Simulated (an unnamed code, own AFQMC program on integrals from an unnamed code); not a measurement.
**CuN (singlet): AFQMC on the coupled-cluster ladder at distance Cu1–N2 = 1.942 Å, def2-SVP**

Aim: compute CuN (singlet) with auxiliary-field quantum Monte Carlo on the same integrals as coupled cluster, and set the energies side by side.

Program: unnamed code, Gaussian basis, and an in-house AFQMC program on its integrals; all values are calculated. Level of theory: def2-SVP, frozen cores. These are calculated values, not measurements.

Plan: PBE (unrestricted); r2SCAN (unrestricted); PBE0 (unrestricted); B3LYP (unrestricted); wB97M-V (unrestricted); B2PLYP (unrestricted); CCSD(T) on RHF; CCSDT(Q) on RHF; Phaseless AFQMC, CISD trial on RHF; Phaseless AFQMC, single-determinant trial on RHF; Free-projection AFQMC, CISD trial on RHF; UHF; CCSD(T) on UHF; CCSDT(Q) on UHF; Phaseless AFQMC, single-determinant trial on UHF; Free-projection AFQMC, CISD trial on UHF.

10 further runs of the same task are left out: 10 that didn't finish. Runs told in other sessions of the task aren't counted.

## (1) The system

The geometry derives from a PBE0/def2-TZVP stationary point (not a proven minimum). One bond is set to the value named and the two fragments are kept rigid.

2 atoms, charge 0, spin multiplicity 1.

Atoms are counted from 1 here; the program's logs count them from 0.

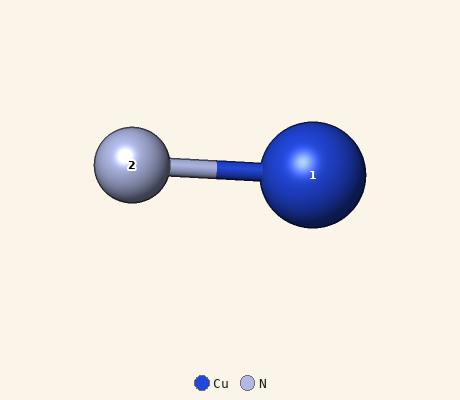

The geometry (copper blue, nitrogen light blue); atoms are numbered from 1 in the order of the file.

## (2) PBE (unrestricted)

Contents of in.yaml:

```yaml
crystal:
  periodic: [false, false, false]
  atoms:
    - {symbol: Cu, position_ang: [0.000000, 0.000000, 0.000000]}
    - {symbol: N, position_ang: [0.000000, 0.000000, 1.942000]}
basis:
  gaussian: {orbitals: def2-SVP}
magnetization: {spin_polarized: true, initial_magnetization: 0}
hamiltonian: {xc: {name: PBE}}
output: {orbitals: {seedname: orbitals}}
```

On the command line:

```console
> dft run in.yaml --threads 1 --pin off --events-out ev --progress --plain --max-ram 1382MiB
```

Log:

```text
Functional definition: PBE
  name "PBE"
  cite "Perdew, Burke & Ernzerhof, Phys. Rev. Lett. 77, 3865 (1996) doi:10.1103/PhysRevLett.77.3865"
  parent pbe
  parameter kappa = 0.804
  parameter beta = 0.06672455060314922
  exchange = pbe_x(kappa = kappa, mu = beta*pi^2/3)
  correlation = pbe_c(beta = beta)
556 factors; their error is unknown
mean field evaluation 1: about -46103.4166 eV, gradient 3.0e1 eV
mean field evaluation 2: about -46026.1346 eV, gradient 8.8e1 eV
mean field evaluation 4: about -46106.6867 eV, gradient 2.2e1 eV
mean field evaluation 8: about -46108.6518 eV, gradient 3.0e0 eV
mean field evaluation 16: about -46108.6589 eV, gradient 8.7e-5 eV
mean field evaluation 32: about -46110.0776 eV, gradient 1.9e-5 eV
mean field evaluation 64: about -46107.8565 eV, gradient 5.5e-2 eV
mean field evaluation 96: about -46108.6589 eV, gradient 1.0e-2 eV
mean field evaluation 128: about -46107.9274 eV, gradient 1.5e0 eV
mean field -46110.07763205 eV, -1694.5140984447 hartree, gradient 1.7e-5 eV, S^2 1.002507; 13 other end points of the search recorded, 0 dependent functions left out
reference -46110.07768796 eV, -1694.5141004994 hartree; 18, 18 occupied and 27, 27 virtual orbitals, 556 factors
Total energy: -46110.07768796 eV, -1694.5141004994 hartree
```

It took 3.7 s on 1 thread of AMD EPYC 9R45 (Zen 5), shared host.

From the report: ⟨S²⟩ of the determinant 1.003 (pure singlet: 0.00). The determinant of PBE (⟨S²⟩ 1.00) is far from a pure spin state, so its energy mixes those of several spin states; that is harmless only where they are near-degenerate.

## (3) r2SCAN (unrestricted)

in.yaml: that of step 2 with these lines changed.

```diff
@@ -8,3 +8,2 @@
 magnetization: {spin_polarized: true, initial_magnetization: 0}
-hamiltonian: {xc: {name: PBE}}
-output: {orbitals: {seedname: orbitals}}
+hamiltonian: {xc: {name: r2SCAN}}
```

The command is unchanged.

Log (excerpt; [...] marks lines left out):

```text
Functional definition: r2SCAN
  name "r2SCAN"
  cite "Furness, Kaplan, Ning, Perdew & Sun, J. Phys. Chem. Lett. 11, 8208 (2020) doi:10.1021/acs.jpclett.0c02405"
  cite "Furness, Kaplan, Ning, Perdew & Sun, J. Phys. Chem. Lett. 11, 9248 (2020) doi:10.1021/acs.jpclett.0c03077"
  parent r2scan
[...]
556 factors; their error is unknown
[...]
mean field -46117.30098147 eV, -1694.7795516396 hartree, gradient 8.4e-6 eV, S^2 1.005213; 8 other end points of the search recorded, 0 dependent functions left out
reference -46117.30100639 eV, -1694.7795525557 hartree; 18, 18 occupied and 27, 27 virtual orbitals, 556 factors
Total energy: -46117.30100639 eV, -1694.7795525557 hartree
```

Run time: 6.5 s. Hardware: 1 thread of AMD EPYC 9R45 (Zen 5), shared host.

From the report: ⟨S²⟩ of the determinant 1.005 (pure singlet: 0.00). The determinant of r2SCAN (⟨S²⟩ 1.01) is far from a pure spin state, so its energy mixes those of several spin states; that is harmless only where they are near-degenerate.

## (4) PBE0 (unrestricted)

in.yaml: that of step 3 with these lines changed.

```diff
@@ -8,2 +8,3 @@
 magnetization: {spin_polarized: true, initial_magnetization: 0}
-hamiltonian: {xc: {name: r2SCAN}}
+hamiltonian: {xc: {name: PBE0}}
+output: {orbitals: {seedname: orbitals}}
```

The command is unchanged.

Log (excerpt; [...] marks lines left out):

```text
Functional definition: PBE0
  name "PBE0"
  cite "Adamo & Barone, J. Chem. Phys. 110, 6158 (1999) doi:10.1063/1.478522"
  cite "Perdew, Burke & Ernzerhof, Phys. Rev. Lett. 77, 3865 (1996) doi:10.1103/PhysRevLett.77.3865"
  parent pbe
[...]
486 factors; integrals over basis functions are off by at most 9.3e-4 eV
[...]
mean field -46109.96483552 eV, -1694.5099532487 hartree, gradient 1.6e-5 eV, S^2 1.003663; 6 other end points of the search recorded, 0 dependent functions left out
reference -46109.96487426 eV, -1694.5099546723 hartree; 18, 18 occupied and 27, 27 virtual orbitals, 486 factors
Total energy: -46109.96487426 eV, -1694.5099546723 hartree
```

It took 1.4 s on 1 thread of AMD EPYC 9R45 (Zen 5), shared host.

From the report: ⟨S²⟩ of the determinant 1.004 (pure singlet: 0.00). The determinant of PBE0 (⟨S²⟩ 1.00) is far from a pure spin state, so its energy mixes those of several spin states; that is harmless only where they are near-degenerate.

## (5) B3LYP (unrestricted)

in.yaml: that of step 4 with these lines changed.

```diff
@@ -8,3 +8,2 @@
 magnetization: {spin_polarized: true, initial_magnetization: 0}
-hamiltonian: {xc: {name: PBE0}}
-output: {orbitals: {seedname: orbitals}}
+hamiltonian: {xc: {name: B3LYP}}
```

The command is unchanged.

Log (excerpt; [...] marks lines left out):

```text
Functional definition: B3LYP
  name "B3LYP"
  cite "Stephens, Devlin, Chabalowski & Frisch, J. Phys. Chem. 98, 11623 (1994) doi:10.1021/j100096a001"
  cite "Becke, Phys. Rev. A 38, 3098 (1988) doi:10.1103/PhysRevA.38.3098"
  cite "Lee, Yang & Parr, Phys. Rev. B 37, 785 (1988) doi:10.1103/PhysRevB.37.785"
  cite "Vosko, Wilk & Nusair, Can. J. Phys. 58, 1200 (1980) doi:10.1139/p80-159"
[...]
486 factors; integrals over basis functions are off by at most 9.3e-4 eV
[...]
mean field -46119.73348621 eV, -1694.8689445402 hartree, gradient 5.1e-5 eV, S^2 1.003171; 7 other end points of the search recorded, 0 dependent functions left out
reference -46119.73370150 eV, -1694.8689524519 hartree; 18, 18 occupied and 27, 27 virtual orbitals, 486 factors
Total energy: -46119.73370150 eV, -1694.8689524519 hartree
```

Wall time 2 s (1 thread of AMD EPYC 9R45 (Zen 5), shared host).

From the report: ⟨S²⟩ of the determinant 1.003 (pure singlet: 0.00). The determinant of B3LYP (⟨S²⟩ 1.00) is far from a pure spin state, so its energy mixes those of several spin states; that is harmless only where they are near-degenerate.

## (6) wB97M-V (unrestricted)

in.yaml: that of step 5 with these lines changed.

```diff
@@ -8,2 +8,3 @@
 magnetization: {spin_polarized: true, initial_magnetization: 0}
-hamiltonian: {xc: {name: B3LYP}}
+hamiltonian: {xc: {name: wB97M-V}}
+output: {orbitals: {seedname: orbitals}}
```

The command is unchanged.

Log (excerpt; [...] marks lines left out):

```text
Functional definition: wB97M-V
  name "wB97M-V"
  cite "Mardirossian & Head-Gordon, J. Chem. Phys. 144, 214110 (2016) doi:10.1063/1.4952647"
  cite "Becke, J. Chem. Phys. 107, 8554 (1997) doi:10.1063/1.475007"
  cite "Vydrov & Van Voorhis, J. Chem. Phys. 133, 244103 (2010) doi:10.1063/1.3521275"
  # Of w^i u^j: cxij and so on, Table III.
[...]
  gx(w, u) = 1 - cx + cx01*u + cx10*w
  gss(w, u) = css00 + css04*u^4 + css10*w + css20*w^2 + css43*w^4*u^3
  gos(w, u) = cos00 + cos10*w + (cos20 + cos21*u)*w^2 + (cos60 + cos61*u)*w^6
[...]
      + integral(e_c_pw_mod_opposite_spin*gos(b97_w_opposite, b97_u_opposite)) + vv10(b, c)
486 factors; integrals over basis functions are off by at most 9.3e-4 eV
83 factors; integrals over basis functions are off by at most 1.3e-4 eV
[...]
mean field -46115.13667033 eV, -1694.7000146724 hartree, gradient 2.1e-5 eV, S^2 1.002351; 5 other end points of the search recorded, 0 dependent functions left out
reference -46115.13673010 eV, -1694.7000168689 hartree; 18, 18 occupied and 27, 27 virtual orbitals, 486 factors
Total energy: -46115.13673010 eV, -1694.7000168689 hartree
```

Run time: 6.5 s. Hardware: 1 thread of AMD EPYC 9R45 (Zen 5), shared host.

From the report: ⟨S²⟩ of the determinant 1.002 (pure singlet: 0.00). The determinant of wB97M-V (⟨S²⟩ 1.00) is far from a pure spin state, so its energy mixes those of several spin states; that is harmless only where they are near-degenerate.

## (7) B2PLYP (unrestricted)

in.yaml: that of step 6 with these lines changed.

```diff
@@ -8,3 +8,3 @@
 magnetization: {spin_polarized: true, initial_magnetization: 0}
-hamiltonian: {xc: {name: wB97M-V}}
-output: {orbitals: {seedname: orbitals}}
+hamiltonian: {xc: {name: B2PLYP}}
+correlation: {electrons: outside_noble_gas}
```

Same command.

Log (excerpt; [...] marks lines left out):

```text
Functional definition: B2PLYP
  name "B2PLYP"
  cite "Grimme, J. Chem. Phys. 124, 034108 (2006) doi:10.1063/1.2148954"
  cite "Becke, Phys. Rev. A 38, 3098 (1988) doi:10.1103/PhysRevA.38.3098"
  cite "Lee, Yang & Parr, Phys. Rev. B 37, 785 (1988) doi:10.1103/PhysRevB.37.785"
[...]
486 factors; integrals over basis functions are off by at most 9.3e-4 eV
[...]
mean field -46103.98204911 eV, -1694.2900899034 hartree, gradient 4.1e-6 eV, S^2 1.004305; 10 other end points of the search recorded, 0 dependent functions left out
10 core orbitals not correlated: weight in the atoms' cores, before any rotation towards them, 1.000 or more for the frozen orbitals, at most 0.000 for the correlated occupied ones
reference -46103.98217226 eV, -1694.2900944290 hartree; 8, 8 occupied and 27, 27 virtual orbitals, 486 factors
second order -13.91515969 eV of doubles, -0.00000000 eV of singles
Total energy: -46107.73926538 eV, -1694.4281650544 hartree
```

It took 2.8 s on 1 thread of AMD EPYC 9R45 (Zen 5), shared host.

From the report: ⟨S²⟩ of the determinant 1.004 (pure singlet: 0.00). The determinant of B2PLYP (⟨S²⟩ 1.00) is far from a pure spin state, so its energy mixes those of several spin states; that is harmless only where they are near-degenerate.

## (8) CCSD(T) on RHF

Contents of in.yaml:

```yaml
crystal:
  periodic: [false, false, false]
  atoms:
    - {symbol: Cu, position_ang: [0.000000, 0.000000, 0.000000]}
    - {symbol: N, position_ang: [0.000000, 0.000000, 1.942000]}
basis:
  gaussian: {orbitals: def2-SVP}
magnetization: {spin_polarized: false}
correlation: {method: ccsd_t, electrons: outside_noble_gas, hamiltonian_folder: ham}
```

Launched as before.

Log (excerpt; [...] marks lines left out):

```text
Functional definition: HF
  name "HF"
  cite "Fock, Z. Phys. 61, 126 (1930) doi:10.1007/BF01340294"
  parent pbe
[...]
486 factors; integrals over basis functions are off by at most 9.3e-4 eV
[...]
mean field -46066.27243612 eV, -1692.9042871866 hartree, gradient 1.6e-6 eV, S^2 0.000000; 4 other end points of the search recorded, 0 dependent functions left out; unrestricted orbitals would lower it
determinant -46066.27243612 eV, -1692.9042871866 hartree, with singles and doubles -46077.49013542 eV, -1693.3165300321 hartree
determinant -46064.21097266 eV, -1692.8285298015 hartree, with singles and doubles -46075.17417438 eV, -1693.2314200338 hartree
unrestricted determinant -46068.18449569 eV, -1692.9745540797 hartree, S^2 1.0062
10 core orbitals not correlated: weight in the atoms' cores, before any rotation towards them, 1.000 or more for the frozen orbitals, at most 0.000 for the correlated occupied ones
reference -46066.27243612 eV, -1692.9042871866 hartree; 8, 8 occupied and 27, 27 virtual orbitals, 486 factors
second order -11.45746563 eV of doubles, -0.00000000 eV of singles
cycle   1  -11.23509137 eV  change   -1.7e-2 eV  update   1.2e-2
[...]
cycle  18  -11.28583827 eV  change   -5.3e-6 eV  update   2.3e-6
perturbative correction -0.61521416 eV, -0.0226087032 hartree
Total energy: -46078.17348854 eV, -1693.3416427962 hartree
```

Run time: 0.63 s. Hardware: 1 thread of AMD EPYC 9R45 (Zen 5), shared host.

From the report: correlation -11.9011 eV; T1 0.053; largest double amplitude 0.21.

This run also writes the integrals to the folder ham.

## (9) CCSDT(Q) on RHF

in.yaml: that of step 8 with these lines changed.

```diff
@@ -8,2 +8,2 @@
 magnetization: {spin_polarized: false}
-correlation: {method: ccsd_t, electrons: outside_noble_gas, hamiltonian_folder: ham}
+correlation: {method: ccsdt_q, electrons: outside_noble_gas}
```

Launched as before.

Log (excerpt; [...] marks lines left out):

```text
Functional definition: HF
  name "HF"
  cite "Fock, Z. Phys. 61, 126 (1930) doi:10.1007/BF01340294"
  parent pbe
[...]
825 factors; integrals over basis functions are off by at most 2.3e-7 eV
[...]
mean field -46066.27272458 eV, -1692.9042977871 hartree, gradient 2.6e-6 eV, S^2 0.000000; 4 other end points of the search recorded, 0 dependent functions left out; unrestricted orbitals would lower it
[...]
determinant -46066.27272458 eV, -1692.9042977871 hartree, with singles and doubles -46077.49043064 eV, -1693.3165408812 hartree
determinant -46064.21133782 eV, -1692.8285432211 hartree, with singles and doubles -46075.17455819 eV, -1693.2314341384 hartree
unrestricted determinant -46068.18477927 eV, -1692.9745645010 hartree, S^2 1.0062
10 core orbitals not correlated: weight in the atoms' cores, before any rotation towards them, 1.000 or more for the frozen orbitals, at most 0.000 for the correlated occupied ones
reference -46066.27272458 eV, -1692.9042977871 hartree; 8, 8 occupied and 27, 27 virtual orbitals, 825 factors
second order -11.45749659 eV of doubles, -0.00000000 eV of singles
cycle   1  -10.36319751 eV  change     1.1e0 eV  update   1.7e-1
[...]
cycle  52  -12.11794304 eV  change    1.3e-6 eV  update   1.6e-6
perturbative correction -0.08516409 eV, -0.0031297226 hartree
WARN: these amplitudes may be one of several solutions (largest doubles amplitude 0.67, level shift 0.00 eV)
Total energy: -46078.47583171 eV, -1693.3527537028 hartree
```

It took 7 s on 1 thread of AMD EPYC 9R45 (Zen 5), shared host.

From the report: correlation -12.2031 eV; T1 0.065; largest double amplitude 0.67. The report flags that the cluster equations may have other roots.

## (10) Phaseless AFQMC, CISD trial on RHF

It reads the integrals that the CCSD(T) run on this determinant wrote.

On the command line:

```console
> afqmc ham --method phaseless --trial cisd --walkers 60 --populations 1 --least-time 40 --time-step 0.005 --steps-per-block 50 --equilibration-blocks 40 --max-blocks 300 --target-error 0.00048 --factor-cut 1e-05 --seed 3857 --release-times 0.24,0.6,1.2,1.8,2.6 --release-step 0.04 --release-every 4 --taylor-order 6
```

Log:

```text
orbitals 35  electrons 8 8  factors 284 of 486
reference energy -1692.90428719 Eh
CCSD correlation -0.41474696 Eh in 21 cycles, weight of the determinant in the CISD state 0.7717
energy of the start -1693.319034 Eh
 block  time / (1/Eh)  mean weight  energy / Eh
     1     0.250  1.0013  -1693.315786
     2     0.500  0.9991  -1693.339751
     3     0.750  1.0031  -1693.342490
     4     1.000  1.0001  -1693.348439
     5     1.250  0.9999  -1693.357876
     6     1.500  1.0013  -1693.353881
     7     1.750  0.9998  -1693.362139
     8     2.000  1.0012  -1693.336319
     9     2.250  0.9994  -1693.342087
    10     2.500  1.0008  -1693.340279
    17     4.250  0.9997  -1693.327236
    25     6.250  0.9995  -1693.338608
    33     8.250  1.0031  -1693.368988
    41    10.250  0.9989  -1693.330686
    49    12.250  1.0008  -1693.316765
    57    14.250  0.9970  -1693.335909
    65    16.250  1.0008  -1693.389404
    73    18.250  1.0032  -1693.360996
    81    20.250  1.0025  -1693.315399
    89    22.250  0.9972  -1693.336850
    97    24.250  0.9899  -1693.428999
   105    26.250  0.9918  -1693.345317
   113    28.250  0.9970  -1693.342170
   121    30.250  0.9958  -1693.351002
   129    32.250  1.0021  -1693.371425
   137    34.250  1.0062  -1693.342653
   145    36.250  1.0029  -1693.348341
   153    38.250  0.9982  -1693.346971
   161    40.250  0.9990  -1693.373580
   169    42.250  1.0010  -1693.350898
   177    44.250  0.9838  -1693.363643
   185    46.250  0.9992  -1693.325702
   193    48.250  1.0021  -1693.335529
   201    50.250  1.0069  -1693.384971
   209    52.250  1.0005  -1693.339632
   217    54.250  1.0038  -1693.360531
   225    56.250  0.9998  -1693.362108
   233    58.250  1.0047  -1693.361807
   241    60.250  1.0009  -1693.320778
   249    62.250  1.0017  -1693.409458
   257    64.250  0.9963  -1693.333143
   265    66.250  1.0008  -1693.329172
   273    68.250  0.9965  -1693.352104
   281    70.250  1.0025  -1693.372960
   289    72.250  0.9997  -1693.342041
   297    74.250  0.9933  -1693.369697
   305    76.250  1.0067  -1693.355566
   313    78.250  0.9963  -1693.374168
   321    80.250  1.0001  -1693.345365
   329    82.250  1.0016  -1693.359013
   337    84.250  0.9970  -1693.346867
blocks merged  error / Eh  count
     1  0.001610  300
     2  0.001787  150
     4  0.001953  75
     8  0.002183  37
    16  0.002350  18
    32  0.002208  9
released: time / (1/Eh)  energy / Eh  error  mean overlap
  0.24  -1693.352557  0.005038  0.9898
  0.60  -1693.351074  0.004790  0.9851
  1.20  -1693.345893  0.008306  1.0516
  1.80  -1693.359591  0.015395  1.0235
  2.60  -1693.325415  0.023702  1.0280
energy -1693.346534 +/- 0.002350 Eh
```

Energy -46078.3066 ± 0.0639 eV. The run doesn't count as converged. Caveats: constraint bias not in the error; error above the target.

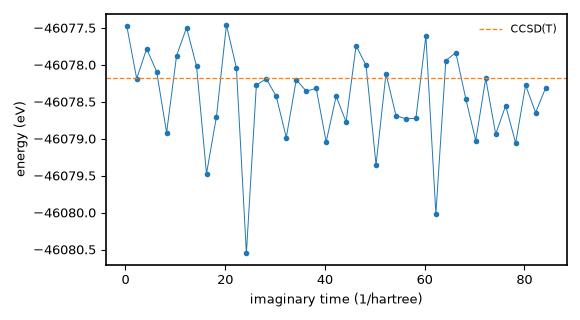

Block energies along the walk.

## (11) Phaseless AFQMC, single-determinant trial on RHF

It reads the integrals that the CCSD(T) run on this determinant wrote.

On the command line:

```console
> afqmc ham --method phaseless --trial hf --walkers 120 --populations 1 --least-time 40 --time-step 0.005 --steps-per-block 20 --equilibration-blocks 160 --max-blocks 600 --target-error 0.00144 --factor-cut 1e-05 --seed 9229 --taylor-order 6
```

Log:

```text
orbitals 35  electrons 8 8  factors 284 of 486
reference energy -1692.90428719 Eh
CCSD correlation -0.41474696 Eh in 21 cycles, weight of the determinant in the CISD state 0.7717
energy of the start -1692.904287 Eh
 block  time / (1/Eh)  mean weight  energy / Eh
     1     0.100  1.0051  -1693.074856
     2     0.200  1.0029  -1693.133493
     3     0.300  1.0030  -1693.165346
     4     0.400  1.0012  -1693.176178
     5     0.500  0.9998  -1693.215842
     6     0.600  1.0034  -1693.213566
     7     0.700  1.0003  -1693.217144
     8     0.800  1.0003  -1693.247327
     9     0.900  1.0010  -1693.251821
    10     1.000  1.0001  -1693.225986
    20     2.000  1.0010  -1693.368078
    39     3.900  1.0016  -1693.345269
    58     5.800  1.0023  -1693.318992
    77     7.700  0.9989  -1693.500937
    96     9.600  0.9987  -1693.326067
   115    11.500  1.0008  -1693.311129
   134    13.400  0.9972  -1693.312365
   153    15.300  1.0020  -1693.350053
   172    17.200  1.0021  -1693.306873
   191    19.100  0.9996  -1693.343473
   210    21.000  0.9896  -1693.228440
   229    22.900  0.9954  -1693.334702
   248    24.800  0.9998  -1693.327285
   267    26.700  1.0016  -1693.306990
   286    28.600  0.9988  -1693.320048
   305    30.500  1.0006  -1693.312664
   324    32.400  1.0033  -1693.353681
   343    34.300  0.9993  -1693.302585
   362    36.200  1.0024  -1693.350980
   381    38.100  1.0049  -1693.421908
   400    40.000  1.0011  -1693.338795
   419    41.900  1.0027  -1693.429707
   438    43.800  1.0010  -1693.328245
   457    45.700  0.9996  -1693.387005
   476    47.600  1.0006  -1693.384554
   495    49.500  0.9987  -1693.344961
   514    51.400  0.9957  -1693.333176
   533    53.300  0.9976  -1693.339678
   552    55.200  0.9989  -1693.368571
   571    57.100  1.0043  -1693.347967
   590    59.000  0.9978  -1693.336261
   609    60.900  1.0024  -1693.356394
   628    62.800  1.0002  -1693.419645
   647    64.700  0.9936  -1693.424974
   666    66.600  0.9995  -1693.341041
   685    68.500  0.9941  -1693.288822
   704    70.400  0.9993  -1693.359142
   723    72.300  0.9930  -1693.305612
   742    74.200  0.9993  -1693.352976
blocks merged  error / Eh  count
     1  0.001915  600
     2  0.002428  300
     4  0.003053  150
     8  0.003403  75
    16  0.003808  37
    32  0.003963  18
    64  0.004417  9
energy -1693.361321 +/- 0.003963 Eh
```

Energy -46078.7089 ± 0.1079 eV. Caveats: constraint bias not in the error; error above the target.

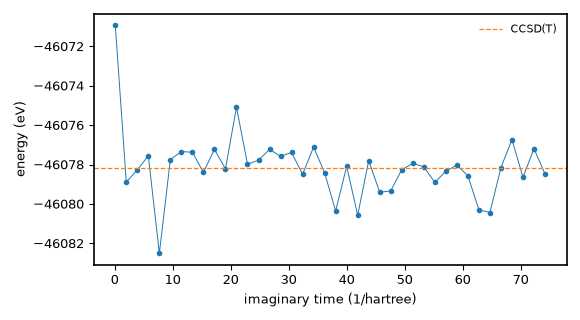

Block energies along the walk.

(Part 1 of 2 ends here.)
